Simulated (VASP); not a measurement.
# The band structure of TaN

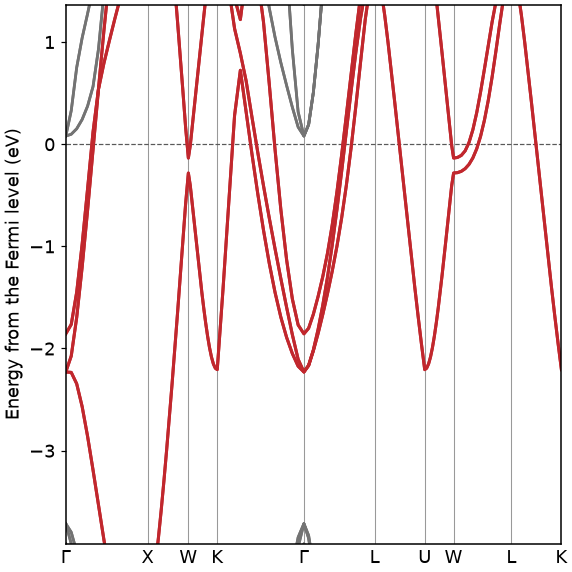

TaN in the cubic space group Fm3̄m, with a = 4.423 Å. These bands were taken from a PBE calculation with spin–orbit coupling by VASP (13 × 13 × 13 k-points). Zero is the Fermi level.

Three bands cross the Fermi level on these lines, each for both spins, so there is no gap. The lowest of them runs from −4.62 eV between X and Γ (about 33 % of the way from X) to 1.66 eV at L. Another, higher up, runs from −2.23 eV at Γ to 2.61 eV between X and W (about 33 % of the way from X).

Cost of the run (VASP, SCF and bands, PBE, spin-orbit, TaN, 2 atoms, k-mesh 13×13×13, cutoff 520 eV): 36 s of wall time on 2 MPI ranks of Intel Xeon 6975P-C (Granite Rapids), shared host.
